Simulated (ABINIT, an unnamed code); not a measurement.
# A GW chain in ABINIT: LiBr (Fm-3m), part 2 of 2

Wanted: ground state, empty states, screening and self-energy for LiBr (Fm-3m).

ABINIT 10.8.3.22 (patched build); PBE and many-body steps on it, plane waves. Known limits of the many-body steps: not at the basis limit; no spin-orbit coupling; coarse k mesh.

So far. Step 2 (Ground state): The gap is direct, at Γ. Step 3 (Bands along the symmetry lines): The gap is 4.933 eV, −0.005 eV from the run before at this level.

**4. Empty states on the mesh, 4×4×4 mesh, 46 bands**

Level of this step: DFT, PBE, plane waves, norm-conserving pseudopotentials (ABINIT).

The sums over transitions need many empty states on a uniform mesh; this step solves for them.

The input, run.abi:

```
acell 3*1.0 Angstrom
rprim 
  0.000000000000 2.750650000000 2.750650000000
  2.750650000000 0.000000000000 2.750650000000
  2.750650000000 2.750650000000 0.000000000000
ntypat 2
znucl 3 35
natom 2
typat 1 2
xred 
  0.000000000000 0.000000000000 0.000000000000
  0.500000000000 0.500000000000 0.500000000000
pp_dirpath "pseudos"
pseudos "Li.upf, Br.upf"
ecut 33
ngkpt 4 4 4
nshiftk 1
shiftk 0 0 0
kptopt 1
chksymbreak 0
iscf -2
irdden 1
istwfk *1
nband 46
nbdbuf 4
tolwfr 1e-09
nstep 60
prtvol 0
indata_prefix "in"
outdata_prefix "out"
tmpdata_prefix "tmp"
```

Command:

```console
abinit run.abi > log
```

Numbers of over 12 decimals in the logs are rounded to 6 here.

Log:

```text
.Version 10.8.3.22 of ABINIT. v10.8.2 released Aug 2026.

 Symmetries : space group Fm -3 m (#225); Bravais cF (face-center cubic)
[... echo of the input left out ...]
== DATASET  1 ==================================================================
-   mpi_nproc: 1, omp_nthreads: -1 (-1 if OMP is not activated)

--- !DatasetInfo
iteration_state: {dtset: 1, }
dimensions: {natom: 2, nkpt: 8, mband: 46, nsppol: 1, nspinor: 1, nspden: 1, mpw: 2637, }
cutoff_energies: {ecut:  33.0, pawecutdg:  -1.0, }
electrons: {nelect:   1.00000000E+01, charge:   0.00000000E+00, occopt:   1.00000000E+00, tsmear:   1.00000000E-02, }

 Real(R)+Recip(G) space primitive vectors, cartesian coordinates (Bohr,Bohr^-1):
 R(1)=  0.0000000  5.1979752  5.1979752  G(1)= -0.0961913  0.0961913  0.0961913
 R(2)=  5.1979752  0.0000000  5.1979752  G(2)=  0.0961913 -0.0961913  0.0961913
 R(3)=  5.1979752  5.1979752  0.0000000  G(3)=  0.0961913  0.0961913 -0.0961913
 Unit cell volume ucvol=  2.8088762E+02 bohr^3
 Angles (23,13,12)=  6.00000000E+01  6.00000000E+01  6.00000000E+01 degrees

 getcut: wavevector=  0.0000  0.0000  0.0000  ngfft=  40  40  40
         ecut(hartree)=     33.000   => boxcut(ratio)=   2.10421

--- Pseudopotential description ------------------------------------------------
- Li Generated using ONCVPSP code by D. R. Hamann
-  3.00000   3.00000  171031                  znucl, zion, pspdat
12 -101130 1 -1 1944                          pspcod,pspxc,lmax,lloc,mmax
     nproj     2     2     0
  pspatm : epsatm=    2.74360059
         --- l  ekb(1:nproj) -->
             0   -4.951544   -1.544797
             1   -2.250661   -0.474685
 pspatm: atomic psp has been read  and splines computed

- Br Generated using ONCVPSP code by D. R. Hamann
- 35.00000   7.00000  171031                  znucl, zion, pspdat
12 -101130 2 -1 1098                          pspcod,pspxc,lmax,lloc,mmax
     nproj     2     2     2
  pspatm : epsatm=   11.64859065
         --- l  ekb(1:nproj) -->
             0    8.455549    0.878460
[...]
pspatm: atomic psp has been read  and splines computed

--------------------------------------------------------------------------------

================================================================================
 prteigrs : about to open file out_EIG
 Non-SCF case, kpt    1 (  0.00000  0.00000  0.00000), residuals and eigenvalues=
  2.27E-10  7.29E-10  7.52E-11  1.29E-10  4.29E-10  5.54E-10  8.68E-11  2.42E-10
  8.75E-10  7.77E-11  1.68E-10  4.78E-10  1.63E-10  5.66E-10  4.36E-10  3.10E-11
  5.93E-10  8.20E-10  3.93E-10  9.59E-11  1.38E-10  3.36E-10  4.44E-10  5.50E-10
[...]
6.53E-10  5.67E-10  4.41E-09  7.77E-10  4.91E-08  1.55E-07
 -1.6073E+00 -4.7083E-01  2.2829E-02  2.2829E-02  2.2829E-02  2.0430E-01
  4.0939E-01  4.0939E-01  4.0939E-01  4.7298E-01  4.7298E-01  4.7298E-01
[...]
1.7312E+00  1.7312E+00  1.7312E+00  1.7398E+00  1.8123E+00  1.8123E+00
  1.8123E+00  1.8442E+00  1.8442E+00  1.8442E+00
 prteigrs : prtvol=0 or 1, do not print more k-points.

--- !ResultsGS
iteration_state: {dtset: 1, }
comment   : Summary of ground state results
lattice_vectors:
- [  0.0000000,   5.1979752,   5.1979752, ]
- [  5.1979752,   0.0000000,   5.1979752, ]
- [  5.1979752,   5.1979752,   0.0000000, ]
lattice_lengths: [   7.35105,    7.35105,    7.35105, ]
lattice_angles: [ 60.000,  60.000,  60.000, ] # degrees, (23, 13, 12)
lattice_volume:   2.8088762E+02
convergence: {deltae:  0.000E+00, res2:  0.000E+00, residm:  9.859E-10, diffor:  0.000E+00, }
etotal    :  -2.30510544E+01
entropy   :   0.00000000E+00
fermie    :   2.28292420E-02
cartesian_stress_tensor: null
pressure_GPa: null
xred      :
- [  0.0000E+00,   0.0000E+00,   0.0000E+00, Li]
- [  5.0000E-01,   5.0000E-01,   5.0000E-01, Br]
cartesian_forces: null
force_length_stats: {min: null, max: null, mean: null, }

 Integrated electronic density in atomic spheres:
 ------------------------------------------------
 Atom  Sphere_radius  Integrated_density
[...]
================================================================================

 ----iterations are completed or convergence reached----

 Mean square residual over all n,k,spin=   42.974E-11; max=  98.589E-11
 reduced coordinates (array xred) for    2 atoms
       0.000000000000      0.000000000000      0.000000000000
       0.500000000000      0.500000000000      0.500000000000

 cartesian coordinates (angstrom) at end:
    1      0.000000     0.000000     0.000000
    2      2.750650     2.750650     2.750650
 length scales=  1.889726125908  1.889726125908  1.889726125908 bohr
              =  1.000000000000  1.000000000000  1.000000000000 angstroms
 prteigrs : about to open file out_EIG
 Eigenvalues (hartree) for nkpt=   8  k points:
 kpt#   1, nband= 46, wtk=  0.01563, kpt=  0.0000  0.0000  0.0000 (reduced coord)
[...]
1.25034    1.25034    1.25034    1.43374    1.43374    1.43374    1.48205    1.53480
   1.53480    1.70130    1.70130    1.70130    1.73116    1.73116    1.73116    1.73981
   1.81228    1.81228    1.81228    1.84422    1.84422    1.84422
 prteigrs : prtvol=0 or 1, do not print more k-points.

== END DATASET(S) ==============================================================
================================================================================

 -outvars: echo values of variables after computation  --------
            nband          46
             nkpt           8
          spgroup         225
 [... the other variables as echoed above ...]

 Calculation completed.
```

This step gave:

```
gap                                                           : 4.938 eV
k of the valence top                                          : 0, 0, 0
k of the conduction bottom                                    : 0, 0, 0
least direct gap                                              : 4.938 eV
k points computed                                             : 8
lowest point of the top converged band, above the valence top : 46.79 eV
```

On this mesh the gap is 4.938 eV.

**5. Screening, 4×4×4 mesh, 42 bands, screening to 119.7 eV**

The RPA dielectric matrix is built and inverted for each q.

This step: RPA screening on PBE, plane waves, norm-conserving pseudopotentials.

run.abi, as its differences from that of step 4:

```diff
@@ -20,10 +20,11 @@
 chksymbreak 0
-iscf -2
-irdden 1
 istwfk *1
-nband 46
-nbdbuf 4
-tolwfr 1e-09
-nstep 60
-prtvol 0
+occopt 1
+irdwfk 1
+optdriver 3
+nband 42
+ecuteps 4.4
+inclvkb 2
+awtr 1
+symchi 1
 indata_prefix "in"
```

Command:

```console
abinit run.abi > log
```

Log:

```text
.Version 10.8.3.22 of ABINIT. v10.8.2 released Aug 2026.

 Symmetries : space group Fm -3 m (#225); Bravais cF (face-center cubic)
[... echo of the input left out ...]
== DATASET  1 ==================================================================
-   mpi_nproc: 1, omp_nthreads: -1 (-1 if OMP is not activated)

--- !DatasetInfo
iteration_state: {dtset: 1, }
dimensions: {natom: 2, nkpt: 8, mband: 42, nsppol: 1, nspinor: 1, nspden: 1, mpw: 2637, }
cutoff_energies: {ecut:  33.0, pawecutdg:  -1.0, }
electrons: {nelect:   1.00000000E+01, charge:   0.00000000E+00, occopt:   1.00000000E+00, tsmear:   1.00000000E-02, }

 SCREENING: Calculation of the susceptibility and dielectric matrices

 Based on a program developped by R.W. Godby, V. Olevano, G. Onida, and L. Reining.
 Incorporated in ABINIT by V. Olevano, G.-M. Rignanese, and M. Torrent.
.Using double precision arithmetic ; gwpc =  8

[... cell and pseudopotentials left out ...]
--------------------------------------------------------------------------------

 ==== K-mesh for the wavefunctions ====
 Number of points in the irreducible wedge :     8
[... list of points left out ...]
 Together with 48 symmetry operations and time-reversal symmetry
 yields    64 points in the full Brillouin Zone.

 ==== Q-mesh for the screening function ====
 Number of points in the irreducible wedge :     8
[... list of points left out ...]
 Together with 48 symmetry operations and time-reversal symmetry
 yields    64 points in the full Brillouin Zone.

 setmesh: FFT mesh size selected  =    25x   25x   25
          total number of points  =        15625

 vcoul_init : cutoff-mode = AUXILIARY_FUNCTION
 q-points for optical limit:   1
     1)      0.000010    0.000020    0.000030

- screening: taking advantage of time-reversal symmetry
- Maximum band index for partially occupied states nbvw = 5
- Remaining bands to be divided among processors   nbcw = 37
- Number of bands treated by each node ~37

 Number of electrons calculated from density =   10.0000; Expected =   10.0000
 average of density, n =  0.035601
 r_s =    1.8857
 omega_plasma =   18.2008 [eV]

 calculating chi0 at frequencies [eV] :
  1    0.000000E+00    0.000000E+00
  2    0.000000E+00    1.820075E+01

--------------------------------------------------------------------------------
  q-point number  1        q = ( 0.000000, 0.000000, 0.000000) [r.l.u.]
--------------------------------------------------------------------------------
[... chi0 elements left out ...]
 For q-point:  0.000010 0.000020 0.000030
  dielectric constant =   3.3198
  dielectric constant without local fields =   3.9304

  Average fulfillment of the sum rule on Im[epsilon] for q-point    1 :     67.90  [%]
[... wings left out ...]
  q-point number  2        q = ( 0.250000, 0.000000, 0.000000) [r.l.u.]
--------------------------------------------------------------------------------
[... chi0 elements left out ...]
  Average fulfillment of the sum rule on Im[epsilon] for q-point    2 :     84.05  [%]

 [... 6 further q-points ...]
```

Numbers from this step:

| Quantity | Value |
| --- | --- |
| ε∞ with local fields, on this mesh, along the program's q direction | 3.320 |
| the same without local fields | 3.930 |
| plasma frequency | 18.20 eV |
| plane waves in the screening matrix | 137 |

Local fields lower ε∞ by 16 %. On a Γ-centred mesh this coarse the value itself is usually too large, while a short band sum pulls it down.

**6. Self-energy, 4×4×4 mesh, 42 bands, screening to 119.7 eV**

The self-energy is evaluated for the states that the input lists, and the levels follow from it, in one-shot runs by the linearised quasiparticle equation.

This step: G0W0 on PBE, plane waves, norm-conserving pseudopotentials.

run.abi, as its differences from that of step 5:

```diff
@@ -23,8 +23,15 @@
 irdwfk 1
-optdriver 3
+optdriver 4
 nband 42
+gwcalctyp 0
+ecutsigx 33
+symsigma 1
+nkptgw 1
+kptgw 
+  0.0000000000 0.0000000000 0.0000000000
+bdgw 
+  3 9
 ecuteps 4.4
-inclvkb 2
-awtr 1
-symchi 1
+irdscr 1
+ppmodel 1
 indata_prefix "in"
```

Command:

```console
abinit run.abi > log
```

Log:

```text
.Version 10.8.3.22 of ABINIT. v10.8.2 released Aug 2026.

 Symmetries : space group Fm -3 m (#225); Bravais cF (face-center cubic)
[... echo of the input left out ...]
== DATASET  1 ==================================================================
-   mpi_nproc: 1, omp_nthreads: -1 (-1 if OMP is not activated)

--- !DatasetInfo
iteration_state: {dtset: 1, }
dimensions: {natom: 2, nkpt: 8, mband: 42, nsppol: 1, nspinor: 1, nspden: 1, mpw: 2637, }
cutoff_energies: {ecut:  33.0, pawecutdg:  -1.0, }
electrons: {nelect:   1.00000000E+01, charge:   0.00000000E+00, occopt:   1.00000000E+00, tsmear:   1.00000000E-02, }

 SIGMA: Calculation of the GW corrections

 Based on a program developped by R.W. Godby, V. Olevano, G. Onida, and L. Reining.
 Incorporated in ABINIT by V. Olevano, G.-M. Rignanese, and M. Torrent.
.Using double precision arithmetic ; gwpc =  8

[... cell and pseudopotentials left out ...]
--------------------------------------------------------------------------------

 ==== K-mesh for the wavefunctions ====
 Number of points in the irreducible wedge :     8
[... list of points left out ...]
 Together with 48 symmetry operations and time-reversal symmetry
 yields    64 points in the full Brillouin Zone.

 ==== Q-mesh for screening function ====
 Number of points in the irreducible wedge :     8
[... list of points left out ...]
 Together with 48 symmetry operations and time-reversal symmetry
 yields    64 points in the full Brillouin Zone.

 vcoul_init : cutoff-mode = AUXILIARY_FUNCTION
 q-points for optical limit:   1
     1)      0.000010    0.000020    0.000030
 setmesh: FFT mesh size selected  =    40x   40x   40
          total number of points  =        64000

 Number of electrons calculated from density =   10.0000; Expected =   10.0000
 average of density, n =  0.035601
 r_s =    1.8857
 omega_plasma =   18.2008 [eV]

 === KS Band Gaps ===
  >>>> For spin  1
   Minimum direct gap =   4.9381 [eV], located at k-point      :   0.0000  0.0000  0.0000
   Fundamental gap    =   4.9381 [eV], Top of valence bands at :   0.0000  0.0000  0.0000
                                       Bottom of conduction at :   0.0000  0.0000  0.0000
 SIGMA fundamental parameters:
 PLASMON POLE MODEL  1
 number of plane-waves for SigmaX                 2637
 number of plane-waves for SigmaC and W            137
 number of plane-waves for wavefunctions          2637
 number of bands                                    42
 number of independent spin polarizations            1
 number of spinorial components                      1
 number of k-points in IBZ                           8
 number of q-points in IBZ                           8
 number of symmetry operations                      48
 number of k-points in BZ                           64
 number of q-points in BZ                           64
 number of frequencies for dSigma/dE                 9
 frequency step for dSigma/dE [eV]                0.25
 number of omega for Sigma on real axis              0
 max omega for Sigma on real axis  [eV]           0.00
 zcut for avoiding poles [eV]                     0.10

 EPSILON^-1 parameters (SCR file):
 dimension of the eps^-1 matrix on file            137
 dimension of the eps^-1 matrix used               137
 number of plane-waves for wavefunctions          2637
 number of bands                                    42
 number of q-points in IBZ                           8
 number of frequencies                               2
 number of real frequencies                          1
 number of imag frequencies                          1

 matrix elements of self-energy operator (all in [eV])

 Perturbative Calculation

--- !SelfEnergy_ee
iteration_state: {dtset: 1, }
kpoint     : [   0.000,    0.000,    0.000, ]
spin       : 1
KS_gap     :    4.938
QP_gap     :    6.896
Delta_QP_KS:    1.958
data: !SigmaeeData |
     Band     E0 <VxcDFT>   SigX SigC(E0)      Z dSigC/dE  Sig(E)    E-E0       E
        3   0.621 -13.199 -16.749   2.187   0.810  -0.235 -14.303  -1.104  -0.483
        4   0.621 -13.199 -16.749   2.187   0.810  -0.235 -14.303  -1.104  -0.483
        5   0.621 -13.199 -16.749   2.187   0.810  -0.235 -14.303  -1.104  -0.483
        6   5.559  -8.498  -4.276  -3.208   0.842  -0.188  -7.644   0.854   6.413
        7  11.140  -8.410  -3.721  -3.418   0.836  -0.196  -7.348   1.062  12.202
        8  11.140  -8.410  -3.721  -3.418   0.836  -0.196  -7.348   1.062  12.202
        9  11.140  -8.410  -3.721  -3.418   0.836  -0.196  -7.348   1.062  12.202

== END DATASET(S) ==============================================================
================================================================================

 -outvars: echo values of variables after computation  --------
           etotal      0.0000000000E+00
            nband          42
             nkpt           8
          spgroup         225
 [... the other variables as echoed above ...]

 Calculation completed.
```

Numbers from this step:

```
G0W0 gap on the points computed              : 6.896 eV
starting gap on the mesh                     : 4.938 eV
k of the valence top                         : 0, 0, 0
k of the conduction bottom                   : 0, 0, 0
Z at the valence top                         : 0.81
Z at the conduction bottom                   : 0.842
least direct G0W0 gap on the computed points : 6.896 eV
```

The gap on the mesh goes from 4.94 eV to 6.90 eV, a correction of +1.96 eV.

Limits: finite bands, cutoff and mesh; no spin-orbit coupling; coarse k mesh. v1 is the top filled band, c1 the lowest empty one. Levels before and after the correction, in eV, zero at the valence-band top of each column:

|  | conduction bottom | valence top |
| --- | --- | --- |
| Kohn-Sham | 4.94 | 0.00 |
| G0W0 | 6.90 | 0.00 |

|  | level | energy (eV) |
| --- | --- | --- |
| Kohn-Sham | Γ v3-v1 | 0.000 |
| Kohn-Sham | Γ c1 | 4.938 |
| Kohn-Sham | Γ c2-c4 | 10.519 |
| G0W0 | Γ v3-v1 | 0.000 |
| G0W0 | Γ c1 | 6.896 |
| G0W0 | Γ c2-c4 | 12.685 |

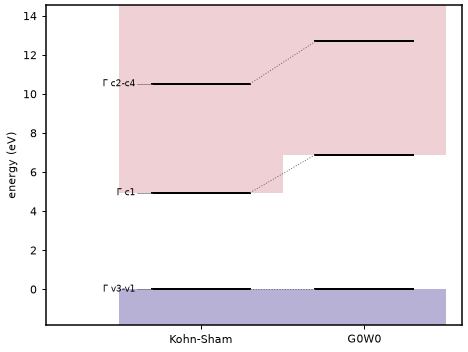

Levels before and after the correction. Shaded: valence and conduction bands.

**8. Summary of results**

```
PBE gap              : 4.93 eV, indirect (only 5 meV under the direct gap)
G0W0 gap on the mesh : 6.90 eV
GW settings          : 4×4×4 mesh, 42 bands, screening to 119.7 eV, Godby-Needs plasmon pole
known limits         : not at the basis limit; no spin-orbit coupling; coarse k mesh
```

In words: G0W0 moves the gap on the mesh from 4.94 eV to 6.90 eV (+1.96 eV), with Z of 0.81 and 0.84 at the edges. Local fields lower the RPA ε∞ on this mesh from 3.93 to 3.32; a Γ-centred mesh this coarse tends to raise both, most where the direct gap is narrow, while a short band sum lowers them. Only 1 of the mesh's irreducible points was corrected, so a valley elsewhere could overtake. Bands and cutoff are finite, so the gap is not at the basis limit. The miss can reach some tenths of an eV and take either sign; the mesh is an error of its own. In the G0W0 run levels were corrected at 1 k point alone, so a gap called «on the mesh» is the least over those, and an edge elsewhere would be missed. The 4×4×4 mesh is coarse for this cell, which bears on the long-range parts of exchange and screening. The many-body steps are scalar-relativistic: spin-orbit coupling is not in them.

[Paths, hosts, dates, memory and timing lines, banners, echoed tables and standing remarks are left out of the program output.]

[Logs are printed without paths, hosts, clocks, repeated set-up lines and the standing remarks that a program may print on its own settings, such as how far it seeks lower states.]

[Runs of the session that timed out or met a known fault of the program may be left out.]

[Hosts, paths, dates, database ids (printed as entryN), source tags and the programs' standing remarks are cut or masked in the printed files.]

[G0W0 gaps are taken among the corrected bands and points alone; a level outside them can change the order at an edge.]

[Where the unnamed code stands beside ABINIT at settings called matched, ABINIT's density can come from a denser mesh and the files from another edition; pairs whose starting gaps differed by over 0.03 eV were left out, so agreement reads better than it is.]
